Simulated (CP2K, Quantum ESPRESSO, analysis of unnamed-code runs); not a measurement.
**Li_F in LiF (Fm-3m): how far do the levels depend on the basis and the functional? (CP2K)**

We place the charge-transition levels of Li_F in LiF (Fm-3m) with atom-centred orbitals, then repeat the energies at other levels of method to see what holds. Model: a cell of 64 host atoms with 1 F taken out and 1 Li put in.

Main program and level: CP2K 2026.2; CP2K Gaussian and plane waves DFT, PBEsol, SR-DZVP basis, GTH potentials; charged supercells in a uniform background, point-charge correction with alignment at far sites; the defect is named by its starting site, which the atom put in leaves on relaxing, at some charges or all; energies and band edges count from a defect-free reference that was run again at each level.

### 1. Starting point

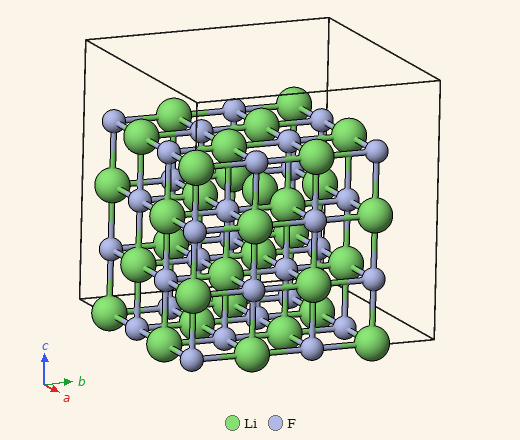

The cell as given, slightly off an axis (lithium green, fluorine light blue).

The cell holds 64 atoms: 33 Li and 31 F. Its edges and angles: a = 8.167 Å, b = 8.167 Å, c = 8.167 Å, α = 90.0°, β = 90.0°, γ = 90.0°. It derives from LiF (space group Fm-3m). Nearest the centre at fractional (0.252, 0.498, 0.498): Li31 at 0.00 Å, Li25 at 2.01 Å, Li28 at 2.02 Å, Li27 at 2.02 Å, Li19 at 2.02 Å, Li12 at 2.02 Å, Li57 at 2.02 Å, F14 at 2.85 Å.

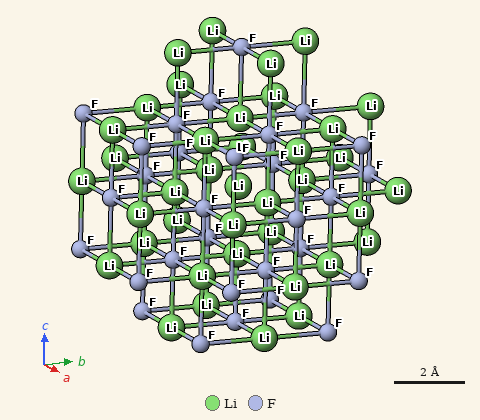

The atoms within 5 Å of the centre.

Screening for the image-charge correction: ε∞ = 2.08, ε0 = 9.41, from a response run on this crystal (DFPT, PBEsol, Quantum ESPRESSO) at that run's own cell.

The cell's shortest repeat is 8.2 Å.

The lattice is that of the generated start and is not relaxed at this level, so the cell is under some stress. The defect cells started from host positions that belonged to a slightly different cell and were relaxed from there (far atoms can keep part of that offset, which is not corrected); the defect-free reference was therefore run again, with its atoms relaxed in this cell from the symmetric sites after random displacements of about 0.02 Å, and all energies, band edges, site potentials and the largest displacements by state count from it. The distances above are those of the first positions.

### 2. Band edges

Levels are counted from the valence top, which comes from the defect-free supercell, zone centre alone; the energy of the host comes from the defect-free supercell at the defects' own k-points, so that the host's part of the sampling error cancels.

The reference run again (same program, basis, grids and k-point as the defect cells; input and log not shown here) gives a total energy of -27618.511 eV, 0.357 eV below the mismatched cell, a highest filled level at -0.681 eV and a lowest empty one at 7.820 eV on its own zero.

The gap at this level is 8.50 eV.

Test of the sampling: at the zone centre alone the host's energy lies 3 meV an atom above its value on a dense mesh of the primitive cell, both taken in plane waves, close enough for the relaxations.

### 3. Relaxing each charge state

Each state starts from the atoms near the defect displaced at random, so that no symmetry of the ideal site is imposed. An odd electron count needs spin polarisation, and the total moment is held fixed to keep the state apart from its neighbours in spin. Charge +1 is shown in full.

File defect.inp:

```
&GLOBAL
  PROJECT defect
  RUN_TYPE GEO_OPT
  PRINT_LEVEL LOW
&END GLOBAL
&FORCE_EVAL
  METHOD QS
  &DFT
    BASIS_SET_FILE_NAME BASIS_MOLOPT
    POTENTIAL_FILE_NAME GTH_POTENTIALS
    UKS T
    MULTIPLICITY 2
    CHARGE 1
    &MGRID
      CUTOFF 500
      REL_CUTOFF 45
      NGRIDS 5
    &END MGRID
    &QS
      METHOD GPW
      EPS_DEFAULT 1.0E-10
      EXTRAPOLATION USE_PREV_P
    &END QS
    &SCF
      SCF_GUESS ATOMIC
      EPS_SCF 1.0E-5
      MAX_SCF 150
      ADDED_MOS 16 16
      CHOLESKY OFF
      EPS_EIGVAL 1.0E-7
      &DIAGONALIZATION ON
        ALGORITHM STANDARD
      &END DIAGONALIZATION
      &MIXING ON
        METHOD BROYDEN_MIXING
        ALPHA 0.2
        BETA 1.5
        NBUFFER 8
      &END MIXING
      &SMEAR ON
        METHOD FERMI_DIRAC
        ELECTRONIC_TEMPERATURE [K] 116.045
        FIXED_MAGNETIC_MOMENT 1
      &END SMEAR
    &END SCF
    &XC
      &XC_FUNCTIONAL
        &GGA_X_PBE_SOL
        &END GGA_X_PBE_SOL
        &GGA_C_PBE_SOL
        &END GGA_C_PBE_SOL
      &END XC_FUNCTIONAL
    &END XC
    &PRINT
      &KPOINTS ON
      &END KPOINTS
      &MULLIKEN ON
        &EACH
          QS_SCF 0
          GEO_OPT 0
          CELL_OPT 0
          MD 0
        &END EACH
        ADD_LAST NUMERIC
      &END MULLIKEN
      &MO ON
        ENERGIES T
        OCCUPATION_NUMBERS T
        &EACH
          QS_SCF 0
          GEO_OPT 0
          CELL_OPT 0
          MD 0
        &END EACH
        ADD_LAST NUMERIC
      &END MO
      &E_DENSITY_CUBE ON
        STRIDE 2 2 2
        &EACH
          QS_SCF 0
          GEO_OPT 0
          CELL_OPT 0
          MD 0
        &END EACH
        ADD_LAST NUMERIC
      &END E_DENSITY_CUBE
      &V_HARTREE_CUBE ON
        STRIDE 2 2 2
        &EACH
          QS_SCF 0
          GEO_OPT 0
          CELL_OPT 0
          MD 0
        &END EACH
        ADD_LAST NUMERIC
      &END V_HARTREE_CUBE
    &END PRINT
  &END DFT
  &SUBSYS
    &CELL
      A 8.1668544000 0.0000000000 0.0000000000
      B 0.0000000000 8.1668544000 0.0000000000
      C 0.0000000000 0.0000000000 8.1668544000
      PERIODIC XYZ
    &END CELL
    &COORD
      Li  0.0385457281 0.0376028531 0.0384184000
      Li  0.0743972224 2.0892529852 2.0460999025
      Li  2.0544267281 0.0387648531 2.0550274000
      Li  2.0551257281 2.0529908531 0.0386724000
      F   0.0379537281 0.0391098531 2.0545574000
      F   0.0379587281 2.0552528531 0.0385174000
      F   2.0541057281 0.0396088531 0.0383784000
      F   2.0502735326 2.1036144168 2.0429016246
      Li  0.0400837281 0.0386168531 4.0710524000
      Li  0.0616322072 2.0676987061 6.1296059069
      Li  2.0554257281 0.0385088531 6.0864784000
      Li  2.1034290507 2.0440206023 4.0728579907
      F   0.0380157281 0.0391998531 6.0866144000
      F   0.0205487067 2.0111509088 4.0547054883
      F   2.0673876131 0.0208308842 4.0259059555
      F   2.0090062916 2.0352598884 6.0776637556
      Li  0.0388637281 4.0688348531 0.0382994000
      Li  0.0012137752 6.0524828429 2.0573779476
      Li  2.0941968680 4.0550179021 2.0277857549
      Li  2.0551407281 6.0851048531 0.0383224000
      F   -0.0043871303 4.0715781754 2.0811369601
      F   0.0379167281 6.0872778531 0.0384344000
      F   2.1018296301 4.0855777516 0.0387048108
      F   2.0849975973 6.1192147355 2.0773089473
      Li  0.0667311871 4.0894686323 4.0334898348
      Li  0.0277606377 6.0698953989 6.0398142209
      Li  2.0225127503 4.0843385429 6.1212786283
      Li  2.0585329872 6.0367453829 4.0763291172
      F   0.0086161714 4.0587805346 6.1251990277
      F   0.0347478751 6.1348956349 4.0558180539
      Li  2.0811597552 4.0442537530 4.0383826037
      F   2.0501334050 6.1185837927 6.0477584920
      Li  4.0713957281 0.0380348531 0.0380434000
      Li  4.0495345897 2.0386280497 2.0971210219
      Li  6.0868087281 0.0383808531 2.0543214000
      Li  6.0875597281 2.0539128531 0.0382514000
      F   4.0700707281 0.0391018531 2.0546074000
      F   4.0700477281 2.0552018531 0.0383374000
      F   6.0860877281 0.0391208531 0.0384804000
      F   6.0860287281 2.0552398531 2.0545894000
      Li  4.0714767281 0.0384128531 4.0711394000
      Li  4.0287888834 2.0816073967 6.0940631081
      Li  6.0873107281 0.0387818531 6.0867204000
      Li  6.0881757281 2.0549828531 4.0702294000
      F   4.0699447281 0.0391358531 6.0865754000
      F   4.0425328115 2.0284405504 4.1027293938
      F   6.0864977281 0.0391288531 4.0705974000
      F   6.0860777281 2.0551998531 6.0865474000
      Li  4.0721327281 4.0688148531 0.0383654000
      Li  4.1176886463 6.0788554396 2.0395723889
      Li  6.0875427281 4.0697018531 2.0545974000
      Li  6.0875327281 6.0855148531 0.0388124000
      F   4.0694096363 4.0365798379 2.0184588388
      F   4.0700497281 6.0871518531 0.0384194000
      F   6.0860587281 4.0712208531 0.0384904000
      F   6.0861117281 6.0872908531 2.0545254000
      Li  4.0667512776 4.0240800985 4.0520822163
      Li  4.0393364408 6.0679528020 6.1207176812
      Li  6.0866647281 4.0701438531 6.0866654000
      Li  6.0884637281 6.0866598531 4.0704574000
      F   4.1192461458 4.0704486457 6.0781137298
      F   4.0503101676 6.1279018674 4.0921333683
      F   6.0666554077 4.0564846203 4.1141718145
      F   6.0861367281 6.0872568531 6.0866194000
    &END COORD
    &KIND Li
      BASIS_SET DZVP-MOLOPT-SR-GTH-q3
      POTENTIAL GTH-PBE-q3
    &END KIND
    &KIND F
      BASIS_SET DZVP-MOLOPT-SR-GTH-q7
      POTENTIAL GTH-PBE-q7
    &END KIND
    &PRINT
      &ATOMIC_COORDINATES ON
      &END ATOMIC_COORDINATES
      &CELL ON
      &END CELL
    &END PRINT
  &END SUBSYS
  &PRINT
    &FORCES ON
    &END FORCES
  &END PRINT
&END FORCE_EVAL
&MOTION
  &GEO_OPT
    OPTIMIZER BFGS
    MAX_ITER 80
    MAX_FORCE [eV*angstrom^-1] 0.04
    RMS_FORCE [eV*angstrom^-1] 0.04
    MAX_DR 5.0E-2
    RMS_DR 3.0E-2
  &END GEO_OPT
  &PRINT
    &TRAJECTORY ON
    &END TRAJECTORY
    &CELL ON
    &END CELL
    &FORCES ON
    &END FORCES
    &RESTART OFF
    &END RESTART
    &RESTART_HISTORY OFF
    &END RESTART_HISTORY
  &END PRINT
&END MOTION
```

Run with:

```bash
OMP_NUM_THREADS=1 cp2k.psmp -i defect.inp -o defect.out
```

Numbers of over 12 decimals in the logs are rounded to 6 here.

Log:

```text
CP2K| version string:                                       CP2K version 2026.2
 CP2K| Input file name                                                defect.inp

[...]
GLOBAL| Basis set file name                                        BASIS_MOLOPT
 GLOBAL| Potential file name                                      GTH_POTENTIALS
[...]
GLOBAL| Project name                                                     defect
 GLOBAL| Run type                                                        GEO_OPT
[...]
GLOBAL| Total number of message passing processes                             1
 GLOBAL| Number of threads for this process                                    1
[...]
CELL| Volume [angstrom^3]:                                           544.708859
 CELL| Vector a [angstrom]:       8.167     0.000     0.000   |a| =     8.166854
 CELL| Vector b [angstrom]:       0.000     8.167     0.000   |b| =     8.166854
 CELL| Vector c [angstrom]:       0.000     0.000     8.167   |c| =     8.166854
 CELL| Angle (b,c), alpha [degree]:                                    90.000000
 CELL| Angle (a,c), beta  [degree]:                                    90.000000
 CELL| Angle (a,b), gamma [degree]:                                    90.000000
 CELL| Numerically orthorhombic:                                             YES
 CELL| Periodicity                                                           XYZ

[...]
TOTAL NUMBERS AND MAXIMUM NUMBERS

  Total number of            - Atomic kinds:                                   2
                             - Atoms:                                         64
                             - Shell sets:                                    64
                             - Shells:                                       287
                             - Primitive Cartesian functions:                320
                             - Cartesian basis functions:                    632
                             - Spherical basis functions:                    601

  Maximum angular momentum of- Orbital basis functions:                        2
                             - Local part of the GTH pseudopotential:          6
                             - Non-local part of the GTH pseudopotential:      0

 MODULE QUICKSTEP: ATOMIC COORDINATES IN ANGSTROM

   Atom Kind Element         X             Y             Z       Z(eff)     Mass
[... as in the input ...]

 SCF PARAMETERS         Density guess:                                    ATOMIC
                        --------------------------------------------------------
                        max_scf:                                             150
                        max_scf_history:                                       0
                        max_diis:                                              4
                        --------------------------------------------------------
                        eps_scf:                                        1.00E-05
                        eps_scf_history:                                0.00E+00
                        eps_diis:                                       1.00E-01
                        eps_eigval:                                     1.00E-07
                        --------------------------------------------------------
                        level_shift [a.u.]:                             0.000000
                        added MOs                                        16   16
                        --------------------------------------------------------
                        Mixing method:                            BROYDEN_MIXING
                                                charge density mixing in g-space
                        --------------------------------------------------------
                        Smear method:                                FERMI_DIRAC
                        Electronic temperature [K]:                        116.0
                        Electronic temperature [a.u.]:                  3.67E-04
                        Accuracy threshold:                             1.00E-10
                        Fixed magnetic moment set to:                        1.0
                        --------------------------------------------------------
                        No outer SCF

 BFGS| Use rational function optimization for step estimation:                NO
 BFGS| Use model Hessian for initial guess:                                  YES
 BFGS| Restart Hessian:                                                       NO
 BFGS| Trust radius:                                                       0.472

[...]
***                     STARTING GEOMETRY OPTIMIZATION                      ***
 ***                                   BFGS                                  ***
[...]
Extrapolation method: initial_guess

 Spin 1

 Number of electrons:                                                        158
 Number of occupied orbitals:                                                158
 Number of molecular orbitals:                                               174

 Spin 2

 Number of electrons:                                                        157
 Number of occupied orbitals:                                                157
[...]
***                    GEOMETRY OPTIMIZATION COMPLETED                      ***
[...]
write_final_structure: Optimization converged, writing XYZ file gladly:
  defect-FINAL-1_31.xyz

 write_final_structure: Optimization converged, writing CIF file gladly:
  defect-FINAL-1_31.cif

 write_final_structure: Done!

                    Reevaluating energy at the minimum

 Extrapolation method: previous_p

 Spin 1

 Number of electrons:                                                        158
 Number of occupied orbitals:                                                158
 Number of molecular orbitals:                                               174

 Spin 2

 Number of electrons:                                                        157
 Number of occupied orbitals:                                                157
 Number of molecular orbitals:                                               173

 Number of orbital functions:                                                601
 Number of independent orbital functions:                                    601

 SCF WAVEFUNCTION OPTIMIZATION

  Step     Update method    Convergence         Total energy    Change
  ------------------------------------------------------------------------------
     1 Broy./Diag. 0.20E+00     0.00013898      -998.1659771514 -9.98E+02
     2 Broy./Diag. 0.20E+00     0.00000052      -998.1660133398 -3.62E-05

  *** SCF run converged in     2 steps ***

  Electronic density on regular grids:       -314.9999999844        0.0000000156
  Core density on regular grids:              315.9999999790       -0.0000000210
  Total charge density on r-space grids:        0.9999999946
  Total charge density g-space grids:           0.9999999946

  Overlap energy of the core charge distribution:               4.76e-12
  Self energy of the core charge distribution:              -2203.140797
  Core Hamiltonian energy:                                    573.500971
  Hartree energy:                                             834.831376
  Exchange-correlation energy:                               -203.357564
  Electronic entropic energy:                                  -0.000000
  Fermi energy:                                                 0.252645

  Total energy:                                              -998.166013
  Total energy (extrapolated to T->0):                       -998.166013

 MO| ALPHA EIGENVALUES AND OCCUPATION NUMBERS
 MO|
 MO|  Index      Eigenvalue [a.u.]        Eigenvalue [eV]             Occupation
 [... lower levels ...]
 MO|    149              -0.032869              -0.894416               1.000000
 MO|    150              -0.032686              -0.889444               1.000000
 MO|    151              -0.032548              -0.885678               1.000000
 MO|    152              -0.032480              -0.883819               1.000000
 MO|    153              -0.032398              -0.881602               1.000000
 MO|    154              -0.032334              -0.879864               1.000000
 MO|    155              -0.027679              -0.753187               1.000000
 MO|    156              -0.027474              -0.747593               1.000000
 MO|    157              -0.027424              -0.746239               1.000000
 MO|    158               0.169249               4.605491               1.000000
[...]
MO| Sum:                                                             158.000000
 MO| E(Fermi):            0.287653 a.u.          7.827424 eV
 MO| Band gap:            0.130121 a.u.          3.540781 eV

 MO| BETA EIGENVALUES AND OCCUPATION NUMBERS
 MO|
 MO|  Index      Eigenvalue [a.u.]        Eigenvalue [eV]             Occupation
 [... lower levels ...]
[...]
MO|    169               0.395304              10.756756               0.000000
 MO|    170               0.396181              10.780646               0.000000
 MO|    171               0.396609              10.792267               0.000000
 MO|    172               0.403037              10.967193               0.000000
 MO|    173               0.405128              11.024083               0.000000
 MO| Sum:                                                             157.000000
 MO| E(Fermi):            0.217637 a.u.          5.922193 eV
 MO| Band gap:            0.256646 a.u.          6.983685 eV

  Integrated spin density:                                          1.0000000000
  Integrated absolute spin density:                                 1.0079269470

 The sum of alpha and beta density is written in Cube    file format to the file:

 defect-ELECTRON_DENSITY-1_31.cube

 The spin density is written in Cube    file format to the file:

 defect-SPIN_DENSITY-1_31.cube

 !-----------------------------------------------------------------------------!
                     Mulliken Population Analysis

 #  Atom  Element  Kind  Atomic population (alpha,beta) Net charge  Spin moment
       1     Li       1         1.189856     1.156578     0.653567     0.033278
       2     Li       1         1.130846     1.160309     0.708846    -0.029463
       3     Li       1         1.089345     1.153326     0.757329    -0.063981
       4     Li       1         1.091340     1.154833     0.753826    -0.063493
       5     F        2         3.836416     3.836618    -0.673033    -0.000202
       6     F        2         3.836271     3.836467    -0.672738    -0.000196
       7     F        2         3.836278     3.836962    -0.673240    -0.000684
       8     F        2         3.817453     3.831528    -0.648981    -0.014075
       9     Li       1         1.106379     1.166743     0.726878    -0.060364
      10     Li       1         1.157031     1.162885     0.680083    -0.005854
[...]
60     Li       1         1.106202     1.165824     0.727974    -0.059623
      61     F        2         3.826361     3.834821    -0.661181    -0.008460
      62     F        2         3.826033     3.834619    -0.660652    -0.008586
      63     F        2         3.833065     3.832907    -0.665972     0.000158
      64     F        2         3.834570     3.834808    -0.669378    -0.000238
 # Total charge and spin      158.000000   157.000000     1.000000     1.000000

 !-----------------------------------------------------------------------------!

 ENERGY| Total FORCE_EVAL ( QS ) energy [hartree]           -998.166013
```

The job ended after 2 h (1 thread of AMD EPYC 9R45, shared host; peak memory 2.1 GiB).

The trajectory file begins after the first move, so step 0 below is not the start; the moves count from the displaced start. The last entry is the final structure solved once more.

(Continued in part 2 of 2.)

[Logs are printed without paths, hosts, clocks, repeated set-up lines and the standing remarks that a program may print on its own settings, such as how far it seeks lower states.]

[Hosts, paths, dates, database ids (printed as entryN), source tags and the programs' standing remarks are cut or masked in the printed files.]

[For some hosts the program warned that the k-mesh of the response run may be too coarse for force constants and the static dielectric constant; such warnings are not shown here.]

[Charge tables in the logs are Mulliken or Hirshfeld populations, whose sizes and signs can differ; where basis functions stand at a vacancy, SIESTA counts their charge against the missing atom's valence.]

[In relaxation paths of CP2K, step 0 can be the structure after the first move, since the trajectory file begins there, and the last row can be the final structure solved once more.]

[This study's Quantum ESPRESSO runs used version 7.5.]
